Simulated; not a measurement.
## Ti16S: geometry relaxation (part 1 of 2)

- system: Ti16S (slab, 17 atoms in the cell)
- method: DFT PBE, scalar-relativistic, plane waves, PAW, PAW set soft_1, no spin polarisation

The structure derives from an entry of the Crystallography Open Database. The input holds or restrains some coordinates. Forces given for the steps count only the free coordinates. Figures and captions count atoms from 1; the log counts them from 0 in places.

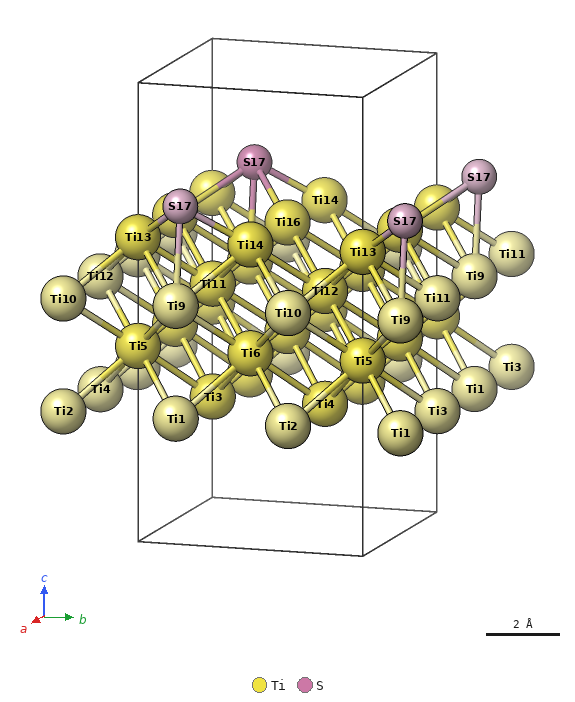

Fig. 1: The structure as given in the input (ball-and-stick view of the cell of the calculation, with the vacuum cut short, seen slightly off an axis; neighbours outside the cell are drawn fainter; atoms are numbered from 1 in the order of the input). An atom can appear more than once, as a periodic image.

The input
```yaml
crystal:
  lattice:
    - [6.5106718526, 0.0, 0.0]
    - [0.0, 6.5106718526, 0.0]
    - [0.0, 0.0, 20.1793674177]
  atoms:
    - { symbol: Ti, position: [0.25, 0.25, 0.1982222692] }
    - { symbol: Ti, position: [0.25, 0.75, 0.1982222692] }
    - { symbol: Ti, position: [0.75, 0.25, 0.1982222692] }
    - { symbol: Ti, position: [0.75, 0.75, 0.1982222692] }
    - { symbol: Ti, position: [0.0, 0.0, 0.2788822785] }
    - { symbol: Ti, position: [0.0, 0.5, 0.2788822785] }
    - { symbol: Ti, position: [0.5, 0.0, 0.2788822785] }
    - { symbol: Ti, position: [0.5, 0.5, 0.2788822785] }
    - { symbol: Ti, position: [0.25, 0.25, 0.3551865279] }
    - { symbol: Ti, position: [0.25, 0.75, 0.3551865279] }
    - { symbol: Ti, position: [0.75, 0.25, 0.3551865279] }
    - { symbol: Ti, position: [0.75, 0.75, 0.3551865279] }
    - { symbol: Ti, position: [0.0, 0.0, 0.4301109761] }
    - { symbol: Ti, position: [0.0, 0.5, 0.4301109761] }
    - { symbol: Ti, position: [0.5, 0.0, 0.4301109761] }
    - { symbol: Ti, position: [0.5, 0.5, 0.4301109761] }
    - { symbol: S, position: [0.1875, 0.25, 0.4895776569] }
basis:
  ecutwfc: 420
kpoints:
  mp_grid: { grid: [4, 4, 1] }
hamiltonian:
  xc: pbe
  pseudopotentials: { kind: paw, paw: { folder: soft_1 } }
scf:
  occupations: { method: gaussian, width: 0.1 }
output:
  forces: true
  eigenvalues: true
relax:
  adjacent_minimum: "off"
  f_tol: 0.025
  max_steps: 16
  constraints:
    - { sites: [0, 1, 2, 3, 4, 5, 6, 7, 8, 9, 10, 11, 12, 13, 14, 15] }
    - { sites: [16], fix: xy }
efield:
  axis: 3
  dipole_correction: true
  ramp_width: 0.04
```

Launched with:
```bash
dft run input.yaml --threads 4 --pin off --max-ram 12288MiB --backend cpu --events-out ev --progress --plain --runs-dir out
```

Output
```
Engine: dft, aarch64-unknown-linux-gnu
Pseudopotentials: kind: paw
Pseudopotential: Ti, paw, valence charge 12, recommended cutoff 420 eV (normal), [file]
Pseudopotential: S, paw, valence charge 6, recommended cutoff 420 eV (normal), [file]
Functional definition: PBE
  parameter kappa = 0.804
  parameter beta = 0.06672455060314922
  exchange = pbe_x(kappa = kappa, mu = beta*pi^2/3)
  correlation = pbe_c(beta = beta)
Crystal: 17 atoms, lattice volume = 855.380 Å³
Basis set: ecut = 420 eV, 16687 PW (Γ), exchange–correlation on 90×90×270 points (8 copies of the dense FFT grid, shifted against one another)
Bands: 119, of which v1, the nominal top of the filled ones, is band 99 counted from 1 (98 counted from 0)
Symmetry: 2 space group operations
Space group: Pm (ITA 6), of the structure as read, at distance tolerance 9.5e-5 Å
k-points: 9 of 16 (time reversal used)
Non-local potential: Ti, projectors of the file, l = 0: 3, l = 1: 2, l = 2: 3, l = 3: 1
Non-local potential: S, projectors of the file, l = 0: 2, l = 1: 2, l = 2: 1
PAW form: soft (Blöchl's): semilocal exchange-correlation on the pseudo side does not see the compensation charge
PAW one-centre angular grid: Ti, 590 points (default); XC on 64 Gauss nodes
PAW one-centre angular grid: S, 110 points (default); XC on 64 Gauss nodes
Initial density: superposition of atomic densities (neutral atoms: chi_scale 0, normalization atom)
Initial wavefunctions: pseudopotential atomic-orbital guess
Functional: x = pbe(κ = 0.804, μ = 0.2195149727645171), c = pbe(β = 0.06672455060314922)
SCF iter   1: F=—  HF=-40913.670240 eV  |F-HF|=—  |Δ(HF+E_count)|=         —  Δρ=6.78e-2  dr2=2.74e2  ethr=3.10e-3  p=0.000 e·Å  D=3.76e-8 V/Å  ΔV_dip=-0.00 eV  dr2_dipole=5.09e0  V_vac-E_F(+/−)=8.24/8.24 eV  ⟨swp⟩=9.2  Hψ=4950  notcnv=0
efield: sawtooth ramp at fractional position 0.8239 (placed from the atoms, in the widest stretch of the axis that holds none; the zero of the levels goes with the place), width 0.0400; the density the first Hamiltonian is built on has a dipole p = 0.000 e·Å; the dipole correction subtracts the counter field D = 3.76e-8 V/Å, which shifts the + side's vacuum level by -0.00 eV against the − side's; the planar-averaged density in the ramp window peaks in size at 9.3e-8 e/Å³
preconditioner: auto → LDOS  [metal: Δε(μ)=0.005 eV  Ē_g=3.299 eV  σ=0.100 eV  W_gap=0.03  n_scr=128 (ndim 8)  ℏωp=10.6 eV  f_vac=0.546  D(μ)=22.12/eV (n_scr^D=144)  β→1.0]
SCF iter   2: F=—  HF=-40908.076959 eV  |F-HF|=—  |Δ(HF+E_count)|=    5.59e0  Δρ=9.55e-2  dr2=4.38e2  ethr=3.10e-3  p=-0.479 e·Å  D=-1.01e-1 V/Å  ΔV_dip=2.04 eV  dr2_dipole=2.32e1  V_vac-E_F(+/−)=2.06/0.02 eV  ⟨swp⟩=16.6  Hψ=8191  notcnv=0  defer=54
SCF iter   3: F=—  HF=-40890.640060 eV  |F-HF|=—  |Δ(HF+E_count)|=    1.74e1  Δρ=1.67e-2  dr2=5.59e0  ethr=3.10e-3  p=-0.236 e·Å  D=-4.99e-2 V/Å  ΔV_dip=1.01 eV  dr2_dipole=1.20e-1  V_vac-E_F(+/−)=4.14/3.14 eV  ⟨swp⟩=9.8  Hψ=3870  notcnv=0  defer=25
SCF iter   4: F=—  HF=-40890.606229 eV  |F-HF|=—  |Δ(HF+E_count)|=   3.38e-2  Δρ=6.07e-3  dr2=1.92e0  ethr=2.82e-3  p=-0.154 e·Å  D=-3.26e-2 V/Å  ΔV_dip=0.66 eV  dr2_dipole=2.15e-1  V_vac-E_F(+/−)=4.27/3.62 eV  ⟨swp⟩=2.8  Hψ=1723  notcnv=0  defer=34
SCF iter   5: F=—  HF=-40890.563391 eV  |F-HF|=—  |Δ(HF+E_count)|=   4.28e-2  Δρ=2.18e-3  dr2=6.05e-2  ethr=9.71e-4  p=-0.159 e·Å  D=-3.37e-2 V/Å  ΔV_dip=0.68 eV  dr2_dipole=1.33e-2  V_vac-E_F(+/−)=4.00/3.32 eV  ⟨swp⟩=2.3  Hψ=1473  notcnv=0  defer=32
SCF iter   6: F=—  HF=-40890.572129 eV  |F-HF|=—  |Δ(HF+E_count)|=   8.74e-3  Δρ=1.30e-3  dr2=5.29e-2  ethr=3.06e-5  p=-0.152 e·Å  D=-3.22e-2 V/Å  ΔV_dip=0.65 eV  dr2_dipole=7.57e-3  V_vac-E_F(+/−)=3.91/3.26 eV  ⟨swp⟩=2.4  Hψ=1463  notcnv=0  defer=32
SCF iter   7: F=—  HF=-40890.573089 eV  |F-HF|=—  |Δ(HF+E_count)|=   9.60e-4  Δρ=6.12e-4  dr2=1.73e-2  ethr=2.67e-5  p=-0.153 e·Å  D=-3.23e-2 V/Å  ΔV_dip=0.65 eV  dr2_dipole=2.21e-3  V_vac-E_F(+/−)=3.87/3.22 eV  ⟨swp⟩=1.3  Hψ=1042  notcnv=0  defer=32
SCF iter   8: F=—  HF=-40890.572380 eV  |F-HF|=—  |Δ(HF+E_count)|=   7.09e-4  Δρ=2.12e-4  dr2=1.42e-3  ethr=8.73e-6  p=-0.151 e·Å  D=-3.19e-2 V/Å  ΔV_dip=0.64 eV  dr2_dipole=5.41e-6  V_vac-E_F(+/−)=3.87/3.23 eV  ⟨swp⟩=1.9  Hψ=1080  notcnv=0  defer=32
SCF iter   9: F=—  HF=-40890.572694 eV  |F-HF|=—  |Δ(HF+E_count)|=   3.14e-4  Δρ=1.13e-4  dr2=7.75e-4  ethr=7.19e-7  p=-0.149 e·Å  D=-3.16e-2 V/Å  ΔV_dip=0.64 eV  dr2_dipole=8.77e-5  V_vac-E_F(+/−)=3.88/3.24 eV  ⟨swp⟩=3.1  Hψ=1548  notcnv=0  defer=32
SCF iter  10: F=—  HF=-40890.572680 eV  |F-HF|=—  |Δ(HF+E_count)|=   1.46e-5  Δρ=5.72e-5  dr2=1.88e-4  ethr=3.91e-7  p=-0.150 e·Å  D=-3.16e-2 V/Å  ΔV_dip=0.64 eV  dr2_dipole=7.26e-6  V_vac-E_F(+/−)=3.88/3.24 eV  ⟨swp⟩=1.9  Hψ=1129  notcnv=0  defer=32
SCF iter  11: F=-40890.572668 eV  HF=-40890.572672 eV  |F-HF|=4.27e-6  |Δ(HF+E_count)|=   7.92e-6  Δρ=1.54e-5  dr2=7.66e-6  ethr=7.89e-9  p=-0.150 e·Å  D=-3.17e-2 V/Å  ΔV_dip=0.64 eV  dr2_dipole=6.91e-11  V_vac-E_F(+/−)=3.88/3.24 eV  ⟨swp⟩=23.0  Hψ=6757  notcnv=0
SCF 1 converged in 11 iterations: F = -40890.572668 eV  dr2 = 7.66e-6
  greatest PAW one-centre occupation: 0.999 electrons in one spin orbital (limit 2), on the Ti atom at site 0 (counted from 0), in its partial waves of l = 0
relax step   1: F+E_penalty+E_count = -40890.57266758 eV  Δ(F+E_penalty+E_count) = +0.000e0 eV  max|allowed force component| = 3.433e-1 eV/Å  Δτ_max = 0.0000 Å  (11 SCF iters, dr2 threshold 1.56e-5 eV, accepted)
Initial density: handed on by an earlier stage of this run
Initial wavefunctions: those handed on with the density
iter 1 solved again at ethr=4.29e-6 eV; its pass at ethr=3.10e-3 eV (dr2=8.49e-3 eV) is discarded
SCF iter   1: F=—  HF=-40890.582141 eV  |F-HF|=—  |Δ(HF+E_count)|=         —  Δρ=6.36e-4  dr2=9.59e-3  ethr=4.29e-6  p=-0.150 e·Å  D=-3.17e-2 V/Å  ΔV_dip=0.64 eV  dr2_dipole=1.69e-4  V_vac-E_F(+/−)=3.88/3.24 eV  ⟨swp⟩=2.8  Hψ=2919  notcnv=0  defer=7
efield: sawtooth ramp at fractional position 0.8239 (handed on by an earlier solve), width 0.0400; the density the first Hamiltonian is built on has a dipole p = -0.150 e·Å; the dipole correction subtracts the counter field D = -3.17e-2 V/Å, which shifts the + side's vacuum level by +0.64 eV against the − side's; the planar-averaged density in the ramp window peaks in size at 2.6e-6 e/Å³
preconditioner: auto → LDOS  [metal: Δε(μ)=0.001 eV  Ē_g=2.551 eV  σ=0.100 eV  W_gap=0.00  n_scr=128 (ndim 8)  ℏωp=10.6 eV  f_vac=0.566  D(μ)=32.87/eV (n_scr^D=252)  β→1.0]
SCF iter   2: F=—  HF=-40890.581573 eV  |F-HF|=—  |Δ(HF+E_count)|=   5.68e-4  Δρ=4.43e-4  dr2=3.46e-3  ethr=4.29e-6  p=-0.141 e·Å  D=-2.99e-2 V/Å  ΔV_dip=0.60 eV  dr2_dipole=2.40e-5  V_vac-E_F(+/−)=3.84/3.24 eV  ⟨swp⟩=3.0  Hψ=1395  notcnv=0  defer=7
SCF iter   3: F=—  HF=-40890.581218 eV  |F-HF|=—  |Δ(HF+E_count)|=   3.55e-4  Δρ=9.41e-5  dr2=2.40e-4  ethr=1.75e-6  p=-0.145 e·Å  D=-3.06e-2 V/Å  ΔV_dip=0.62 eV  dr2_dipole=1.42e-5  V_vac-E_F(+/−)=3.86/3.24 eV  ⟨swp⟩=3.0  Hψ=1546  notcnv=0  defer=7
SCF iter   4: F=—  HF=-40890.581199 eV  |F-HF|=—  |Δ(HF+E_count)|=   1.84e-5  Δρ=2.77e-5  dr2=1.62e-5  ethr=1.21e-7  p=-0.144 e·Å  D=-3.05e-2 V/Å  ΔV_dip=0.62 eV  dr2_dipole=1.90e-6  V_vac-E_F(+/−)=3.85/3.24 eV  ⟨swp⟩=2.8  Hψ=1797  notcnv=0  defer=7
SCF iter   5: F=-40890.581200 eV  HF=-40890.581200 eV  |F-HF|=3.93e-7  |Δ(HF+E_count)|=   4.23e-7  Δρ=8.52e-6  dr2=1.35e-6  ethr=3.72e-9  p=-0.144 e·Å  D=-3.05e-2 V/Å  ΔV_dip=0.61 eV  dr2_dipole=1.46e-7  V_vac-E_F(+/−)=3.85/3.24 eV  ⟨swp⟩=15.1  Hψ=4466  notcnv=0
SCF 2 converged in 5 iterations: F = -40890.581200 eV  dr2 = 1.35e-6
relax step   2: F+E_penalty+E_count = -40890.58119951 eV  Δ(F+E_penalty+E_count) = -8.532e-3 eV  max|allowed force component| = 1.089e-1 eV/Å  Δτ_max = 0.0376 Å  (5 SCF iters, dr2 threshold 7.36e-6 eV, accepted)
SCF iter   1: F=—  HF=-40890.582142 eV  |F-HF|=—  |Δ(HF+E_count)|=         —  Δρ=2.90e-4  dr2=2.00e-3  ethr=9.74e-6  p=-0.144 e·Å  D=-3.05e-2 V/Å  ΔV_dip=0.61 eV  dr2_dipole=3.55e-5  V_vac-E_F(+/−)=3.85/3.24 eV  ⟨swp⟩=2.3  Hψ=1632  notcnv=0  defer=3
efield: sawtooth ramp at fractional position 0.8239 (handed on by an earlier solve), width 0.0400; the density the first Hamiltonian is built on has a dipole p = -0.144 e·Å; the dipole correction subtracts the counter field D = -3.05e-2 V/Å, which shifts the + side's vacuum level by +0.61 eV against the − side's; the planar-averaged density in the ramp window peaks in size at 2.5e-6 e/Å³
preconditioner: auto → LDOS  [metal: Δε(μ)=0.001 eV  Ē_g=2.556 eV  σ=0.100 eV  W_gap=0.01  n_scr=128 (ndim 8)  ℏωp=10.6 eV  f_vac=0.567  D(μ)=32.88/eV (n_scr^D=252)  β→1.0]
SCF iter   2: F=—  HF=-40890.582024 eV  |F-HF|=—  |Δ(HF+E_count)|=   1.17e-4  Δρ=2.01e-4  dr2=7.05e-4  ethr=1.01e-6  p=-0.140 e·Å  D=-2.97e-2 V/Å  ΔV_dip=0.60 eV  dr2_dipole=8.30e-6  V_vac-E_F(+/−)=3.84/3.24 eV  ⟨swp⟩=3.0  Hψ=1659  notcnv=0  defer=3
SCF iter   3: F=—  HF=-40890.582121 eV  |F-HF|=—  |Δ(HF+E_count)|=   9.62e-5  Δρ=4.56e-5  dr2=5.97e-5  ethr=3.56e-7  p=-0.142 e·Å  D=-3.00e-2 V/Å  ΔV_dip=0.60 eV  dr2_dipole=4.36e-6  V_vac-E_F(+/−)=3.84/3.24 eV  ⟨swp⟩=3.0  Hψ=1623  notcnv=0  defer=3
SCF iter   4: F=—  HF=-40890.582117 eV  |F-HF|=—  |Δ(HF+E_count)|=   3.75e-6  Δρ=1.34e-5  dr2=3.70e-6  ethr=3.02e-8  p=-0.141 e·Å  D=-2.99e-2 V/Å  ΔV_dip=0.60 eV  dr2_dipole=3.69e-7  V_vac-E_F(+/−)=3.84/3.24 eV  ⟨swp⟩=2.6  Hψ=1645  notcnv=0  defer=3
SCF iter   5: F=-40890.582117 eV  HF=-40890.582117 eV  |F-HF|=2.32e-8  |Δ(HF+E_count)|=   2.16e-7  Δρ=4.19e-6  dr2=3.25e-7  ethr=3.74e-10  p=-0.141 e·Å  D=-2.99e-2 V/Å  ΔV_dip=0.60 eV  dr2_dipole=2.71e-8  V_vac-E_F(+/−)=3.84/3.24 eV  ⟨swp⟩=13.4  Hψ=4468  notcnv=0
SCF 3 converged in 5 iterations: F = -40890.582117 eV  dr2 = 3.25e-7
relax step   3: F+E_penalty+E_count = -40890.58211704 eV  Δ(F+E_penalty+E_count) = -9.175e-4 eV  max|allowed force component| = 4.005e-4 eV/Å  Δτ_max = 0.0169 Å  (5 SCF iters, dr2 threshold 7.41e-7 eV, accepted)
iter 1 solved again at ethr=1.90e-10 eV; its pass at ethr=3.10e-3 eV (dr2=3.77e-7 eV) is discarded
SCF iter   1: F=—  HF=-40890.581886 eV  |F-HF|=—  |Δ(HF+E_count)|=         —  Δρ=4.38e-6  dr2=3.78e-7  ethr=1.90e-10  p=-0.141 e·Å  D=-2.99e-2 V/Å  ΔV_dip=0.60 eV  dr2_dipole=3.65e-8  V_vac-E_F(+/−)=3.84/3.24 eV  ⟨swp⟩=1.4  Hψ=2543  notcnv=0
efield: sawtooth ramp at fractional position 0.8239 (handed on by an earlier solve), width 0.0400; the density the first Hamiltonian is built on has a dipole p = -0.141 e·Å; the dipole correction subtracts the counter field D = -2.99e-2 V/Å, which shifts the + side's vacuum level by +0.60 eV against the − side's; the planar-averaged density in the ramp window peaks in size at 2.5e-6 e/Å³
preconditioner: auto → LDOS  [metal: Δε(μ)=0.001 eV  Ē_g=2.556 eV  σ=0.100 eV  W_gap=0.01  n_scr=128 (ndim 8)  ℏωp=10.6 eV  f_vac=0.567  D(μ)=32.87/eV (n_scr^D=252)  β→1.0]
SCF iter   2: F=—  HF=-40890.582117 eV  |F-HF|=—  |Δ(HF+E_count)|=   2.31e-4  Δρ=2.50e-6  dr2=9.50e-8  ethr=5.05e-11  p=-0.141 e·Å  D=-2.99e-2 V/Å  ΔV_dip=0.60 eV  dr2_dipole=3.47e-11  V_vac-E_F(+/−)=3.84/3.24 eV  ⟨swp⟩=3.3  Hψ=4193  notcnv=0
SCF iter   3: F=-40890.582117 eV  HF=-40890.582117 eV  |F-HF|=7.52e-9  |Δ(HF+E_count)|=   1.55e-8  Δρ=1.27e-6  dr2=2.57e-8  ethr=4.80e-11  p=-0.141 e·Å  D=-2.99e-2 V/Å  ΔV_dip=0.60 eV  dr2_dipole=1.44e-10  V_vac-E_F(+/−)=3.84/3.24 eV  ⟨swp⟩=2.3  Hψ=3648  notcnv=0
SCF 4 converged in 3 iterations: F = -40890.582117 eV  dr2 = 2.57e-8
relax step   4: F+E_penalty+E_count = -40890.58211731 eV  Δ(F+E_penalty+E_count) = -2.663e-7 eV  max|allowed force component| = 4.201e-4 eV/Å  Δτ_max = 0.0000 Å  (3 SCF iters, accepted)
```

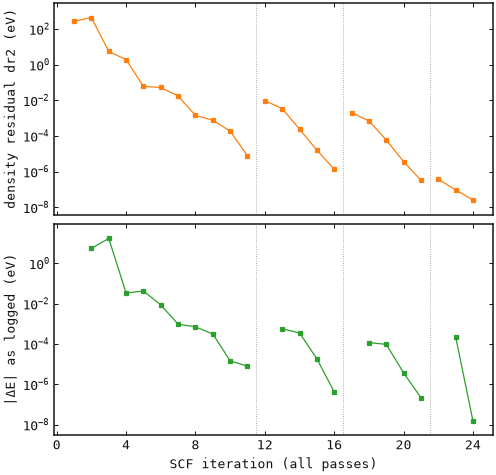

Fig. 2: Convergence of the self-consistent field: density residual dr2 and size of the energy change against the SCF iteration. The dotted lines part the SCF passes of the relaxation: geometry steps, rejected trials and re-solves on a re-selected basis. The passes take 11, 5, 5 and 3 iterations.

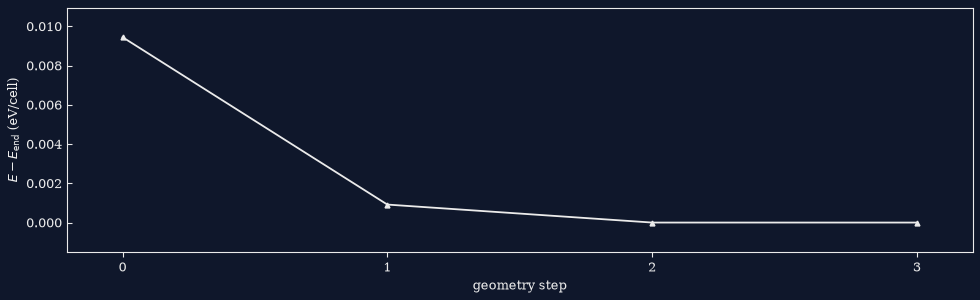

Fig. 3: Progress of the restrained relaxation, step by step (the first geometry is step 0 here and step 1 in the log).

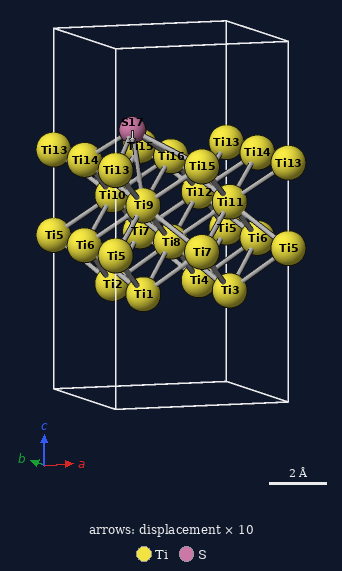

Fig. 4: The starting structure with the displacements as white arrows, magnified 10 times (ball-and-stick view of the cell of the calculation, with the vacuum cut short, seen slightly off an axis). The energy falls by 9.4 meV per cell of the calculation in 3 geometry steps. Largest force component: 0.34 eV/Å at the start, 0.00042 eV/Å at the end. The largest move is that of S17, 0.054 Å. Ti stays in place. The cell doesn't change. Distances before and after: Ti9–S17 2.742 → 2.688 Å, Ti13–S17 2.362 → 2.335 Å, Ti15–S17 2.869 → 2.846 Å. Among the angles that change: Ti13–S17–Ti16 123.0° → 125.1°. (Atoms are counted from 1 in the order of the input.)

```
SCF converged after 3 iterations
Free energy (F): -40890.582117 eV
Harris-Foulkes:  -40890.582117 eV  (|F-HF|=7.52e-9)
Internal energy: -40890.417761 eV  (E = F + TS)
E sigma→0 (E₀):  -40890.499939 eV
Entropy (-TS):   -0.164357 eV (-9.668 meV/atom)
Fermi energy:    2.209063 eV
Dipole field:    D = -0.029932 V/Å  (p = -0.141490 e·Å, saw-weighted, corrected)
Work function:   Φ+ = 3.8416 eV   Φ− = 3.2376 eV
Levels:          The Fermi level and band energies are counted from a zero that moves with the ramp; work functions are not
--- Per-component energies (eV) ---
  E_band       = -4658.212000
  E_kinetic    = 4595.270775
  E_local      = -145487.755215  (includes V_loc(G=0)·N_el)
  E_nonlocal   = 1009.901605
  E_hartree    = 70209.154428
  E_xc         = -1936.430936
  E_vxc        = -2394.931742  (∫ρ·V_xc dr)
  E_paw        = -17286.242064  (= ΣΔE_a)
  E_vpaw       = -2796.254045  (= ΣTr[D̂ρ^β])
  E_aug_tail   = -0.001218  (compensation charges beyond the density's cutoff)
  E_efield     = 0.002118  (sawtooth field / dipole correction)
  E_vefield    = -2.759435  (∫n·V_field dr)
  E_ewald      = 48005.682746
  E_smearing   = -0.164357  (= −TS)
  E_closure    = -0.000000  (closes the sum)
  Σ components = -40890.582117   (vs F -40890.582117, Δ=0.00e0)
```

Cost: the PBE relaxation behind this (17 atoms in its input) took 93 s (wall time) on 4 threads of Arm Neoverse V2, with a peak memory of 2.3 GiB. The host was shared with other jobs. The program was a development build.
